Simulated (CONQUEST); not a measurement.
## CuSn: single-point calculation

The run: single-point calculation of CuSn (P1, 8 atoms in the cell). Method and program: Kohn-Sham DFT of a periodic cell, PBEsol, PseudoDojo NC PBEsol, no spin polarisation (CONQUEST 1.3).

The structure derives from an entry of the Crystallography Open Database. It belongs to a series of runs on one base structure; here: atoms moved at random by about 0.05 A.

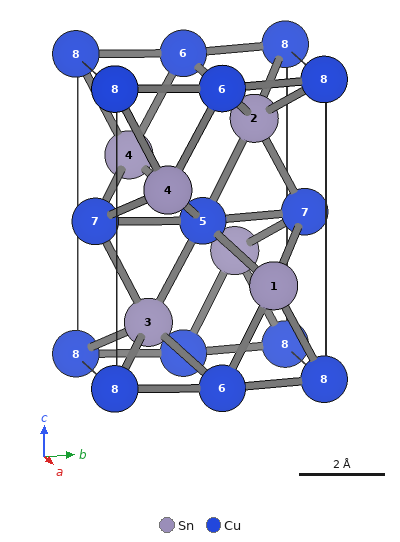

Fig. 1: The structure (ball-and-stick view of the cell of the calculation, seen slightly off an axis; atoms are numbered from 1 in the order of the input).

The input
```
IO.Title CuSn
IO.Coordinates coords.dat
IO.FractionalAtomicCoords T
IO.Iprint 2
IO.Iprint_init 1
General.NumberOfSpecies 2
General.PseudopotentialType hamann
AtomMove.TypeOfRun static
AtomMove.FullStress T
Grid.GridCutoff 150
DM.SolutionMethod diagon
Diag.MPMesh T
Diag.GammaCentred T
Diag.MPMeshX 6
Diag.MPMeshY 5
Diag.MPMeshZ 4
Diag.kT 0.00183747
minE.SCTolerance 1e-6
SC.MaxIters 100
IO.AtomChargeOutput T
%block ChemicalSpeciesLabel
1 118.710 Sn
2 63.550 Cu
%endblock
```

Hardware: 1 thread of Intel Xeon @ 2.50GHz (Skylake/Cascade Lake), 32 GiB of memory available, shared host.

Command:
```bash
OMP_NUM_THREADS=1 Conquest
```

Output
```
Simulation cell dimensions:     7.9180 a0 x     9.6111 a0 x    13.7143 a0

      Atomic coordinates (a0)
         Atom         X         Y         Z  Species
            1    0.0689    7.1956    4.5623        1
            2    4.0278    7.1956   11.4195        1
            3    3.9188    2.3612    2.2850        1
            4    7.8778    2.3612    9.1421        1
            5    3.9036    4.8617    6.8118        2
            6    7.8626    4.8617   13.6689        2
            7    3.9024    9.5401    7.0119        2
            8    7.8614    9.5401    0.1548        2

         Monkhorst-Pack mesh:   6 x   5 x   4 gamma-centred
        This calculation includes non-local pseudopotentials,
         with a maximum core radius of      7.49378415

    Job title: CuSn
    Job to be run: static calculation

    Ground state search:
      Support functions represented with PAO basis
      1:1 PAO to SF mapping
      Non-spin-polarised electrons
      Solving for the K matrix using diagonalisation
      Using Fermi-Dirac smearing

    Integration grid size:     48 x   60 x   80

    Integration grid spacing:  0.165 a0 x 0.160 a0 x 0.171 a0

    Number of species:  2
    --------------------------------------------------------
    |   #  mass (au)  Charge (e)  SF Rad (a0)  NSF  Label  |
    --------------------------------------------------------
    |   1    118.710      14.000        7.714   18  Sn     |
    |   2     63.550      19.000        7.371   19  Cu     |
    --------------------------------------------------------
          SCF tolerance:                 0.00000100
          SCF iterations:               100

    LibXC version:  6. 2. 2
    Using the GGA functional Perdew, Burke & Ernzerhof SOL
    Using the GGA functional Perdew, Burke & Ernzerhof SOL

           radial cut-off to be used is taken to be max PAO cut-off radius for this species:    7.493784

           greatest ang. mom. for making density from PAOs:  2

           radial cut-off to be used is taken to be max PAO cut-off radius for this species:    7.031809

           greatest ang. mom. for making density from PAOs:  2
    Minimum blocs/proc is     3600. Maximum blocs/proc is     3600
    set_atom_dens: In set_atomic_density, electrons :     132.000000000000
 matrix_size & matrix_size_padH =          148         148

    Screened ion int: energy:    -890.975422834457 Ha

    new_SC_potl: Starting.  Tolerance:  0.10000E-05

    PulayMixSC: Starting Pulay mixing, A_up =  0.500 A_dn =  0.500
    PulayMixSC: Spin non-polarised calculation.
          Harris-Foulkes Energy            :     -1072.490213291968303 Ha
          GroundState Energy (E-(1/2)TS)   :     -1072.490910232984334 Ha
          Free Energy (E-TS)               :     -1072.491607174000137 Ha
          DFT Total Energy                 :     -1071.314608526140546 Ha
          Total number of electrons        :       132.000000000002530
    PulayMixSC: Pulay iteration     1 residual:              0.42674E-02
          Harris-Foulkes Energy            :     -1072.637131784540315 Ha
          GroundState Energy (E-(1/2)TS)   :     -1072.637882166815643 Ha
          Free Energy (E-TS)               :     -1072.638632549091199 Ha
          DFT Total Energy                 :     -1071.589582611681408 Ha
          Total number of electrons        :       132.000072848275096
    PulayMixSC: Pulay iteration     2 residual:              0.34323E-02
          Harris-Foulkes Energy            :     -1072.272335711805226 Ha
          GroundState Energy (E-(1/2)TS)   :     -1072.273154453458574 Ha
          Free Energy (E-TS)               :     -1072.273973195111694 Ha
          DFT Total Energy                 :     -1072.232209823549965 Ha
          Total number of electrons        :       132.000089938728308
    PulayMixSC: Pulay iteration     3 residual:              0.66892E-03
          Harris-Foulkes Energy            :     -1072.263783817121293 Ha
          GroundState Energy (E-(1/2)TS)   :     -1072.264617461725038 Ha
          Free Energy (E-TS)               :     -1072.265451106329010 Ha
          DFT Total Energy                 :     -1072.254698550701050 Ha
          Total number of electrons        :       132.000117415989621
    PulayMixSC: Pulay iteration     4 residual:              0.34829E-03
          Harris-Foulkes Energy            :     -1072.261779082910380 Ha
          GroundState Energy (E-(1/2)TS)   :     -1072.262617493263633 Ha
          Free Energy (E-TS)               :     -1072.263455903616887 Ha
          DFT Total Energy                 :     -1072.261344616713586 Ha
          Total number of electrons        :       132.000130966817807
    PulayMixSC: Pulay iteration     5 residual:              0.80296E-04
          Harris-Foulkes Energy            :     -1072.261704841896517 Ha
          GroundState Energy (E-(1/2)TS)   :     -1072.262542290181273 Ha
          Free Energy (E-TS)               :     -1072.263379738466256 Ha
          DFT Total Energy                 :     -1072.261565634406679 Ha
          Total number of electrons        :       132.000136266732227
    PulayMixSC: Pulay iteration     6 residual:              0.41965E-04
          Harris-Foulkes Energy            :     -1072.261682844235565 Ha
          GroundState Energy (E-(1/2)TS)   :     -1072.262520731219638 Ha
          Free Energy (E-TS)               :     -1072.263358618203711 Ha
          DFT Total Energy                 :     -1072.261635147734978 Ha
          Total number of electrons        :       132.000136403628943
    PulayMixSC: Pulay iteration     7 residual:              0.25619E-04
          Harris-Foulkes Energy            :     -1072.261671927407406 Ha
          GroundState Energy (E-(1/2)TS)   :     -1072.262509608393657 Ha
          Free Energy (E-TS)               :     -1072.263347289379681 Ha
          DFT Total Energy                 :     -1072.261671493661652 Ha
          Total number of electrons        :       132.000137260740985
    PulayMixSC: Pulay iteration     8 residual:              0.16731E-05
          Harris-Foulkes Energy            :     -1072.261672060455567 Ha
          GroundState Energy (E-(1/2)TS)   :     -1072.262509702407669 Ha
          Free Energy (E-TS)               :     -1072.263347344360000 Ha
          DFT Total Energy                 :     -1072.261672047395450 Ha
          Total number of electrons        :       132.000137329711492
    PulayMixSC: Pulay iteration     9 residual:              0.55012E-06
    PulayMixSC: Reached SCF tolerance of  0.55012E-06 after      9 iterations
      | Number of electrons      =       132.000137
      |* band energy as 2Tr[K.H] =      -157.308244957719239 Ha
      |  screened ion-ion energy =      -890.975422834457390 Ha
      |  Ha correction           =         9.637992355638014 Ha
      |  XC correction           =       -33.615949818490705 Ha
      | GS Energy as E-(1/2)TS   =     -1072.262509702407669 Ha
      | Free Energy as E-TS      =     -1072.263347344360000 Ha
      |* Harris-Foulkes energy   =     -1072.261672060455567 Ha
      |* DFT total energy        =     -1072.261672047395450 Ha
      |  estimated accuracy      =        -0.000000013060117 Ha

    force: Forces on atoms (Ha/a0)
    force:  Atom   X              Y              Z
    force:     1  -0.0055623032  -0.0008093874   0.0023960065
    force:     2  -0.0055623032  -0.0008093874   0.0023960065
    force:     3  -0.0010061169   0.0015959464   0.0029124244
    force:     4  -0.0010061169   0.0015959464   0.0029124244
    force:     5   0.0033438181  -0.0072131909   0.0006562921
    force:     6   0.0033438181  -0.0072131909   0.0006562921
    force:     7   0.0026314313   0.0064416446  -0.0063409273
    force:     8   0.0026314313   0.0064416446  -0.0063409273

    force: Maximum force :        0.00721319(Ha/a0) on atom         6 in y direction
    force: Force Residual:        0.00710009 Ha/a0
    force: Total stress:          3.34099707     0.11640344    -0.63700298 GPa
                             0.11640344     3.29484932     0.13348755
                            -0.63700298     0.13348755     3.40752949
    force: Average pressure:     -3.34779196 GPa

    force: Finished force
    get_E_and_F: Change in energy during last step of electronic optimisation: -0.13305E-06

    BIBLIOGRAPHY: Please consider citing the following references in the conquest.bib file

    CONQUEST:         Bowler2002pt, Miyazaki2004, Nakata2020
    Basis:            Bowler2019
    DM:               Bowler:2006xr
    Pseudopotentials: Hamann2013, Bowler2019
    XC references from LibXC:
```

File coords.dat
```
    7.9179524622     0.0000000000     0.0000000000
    0.0000000000     9.6111470698     0.0000000000
    0.0000000000     0.0000000000    13.7142959570
8
  0.0086965000   0.7486750000   0.3326695000 1 T T T
  0.5086965000   0.7486750000   0.8326695000 1 T T T
  0.4949270000   0.2456740000   0.1666110000 1 T T T
  0.9949270000   0.2456740000   0.6666110000 1 T T T
  0.4930090000   0.5058350000   0.4966900000 2 T T T
  0.9930090000   0.5058350000   0.9966900000 2 T T T
  0.4928550000   0.9926060000   0.5112860000 2 T T T
  0.9928550000   0.9926060000   0.0112860000 2 T T T
```

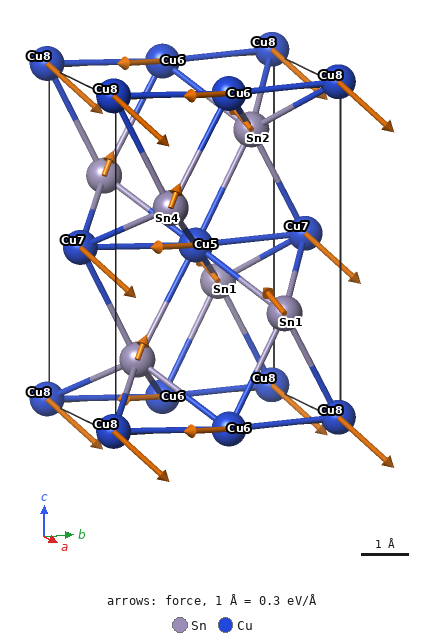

Fig. 2: Forces on the atoms as orange arrows (ball-and-stick view of the cell of the calculation, seen slightly off an axis; atoms are numbered from 1 in the order of the input). The largest act on Cu7, Cu8 (0.48 eV/Å); Cu5, Cu6 (0.41 eV/Å); Sn1, Sn2 (0.31 eV/Å); Sn3, Sn4 (0.18 eV/Å). The geometry is not a stationary point of this energy.

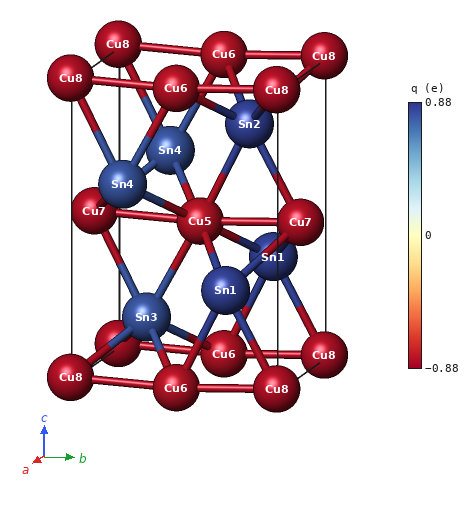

Fig. 3: Mulliken charges, as the colour of each atom (ball-and-stick view of the cell of the calculation, seen slightly off an axis; atoms are numbered from 1 in the order of the input). By element: Sn +0.78 to +0.84 and Cu −0.82 to −0.80 e.

Results in brief

| quantity | value |
| --- | --- |
| outcome | converged |
| space group (tolerance 0.01 Å) | P1 (1) |
| electrons treated | 132 |
| free energy | −29177.7721 eV |
| Fermi energy | −4.523 eV |
| gap on the k-point mesh | none (metallic) |
| pressure | −3.35 GPa |
| largest force (length of the vector) | 0.484 eV/Å |
| wall time | 4.4 min |
| peak memory | 2.2 GiB |
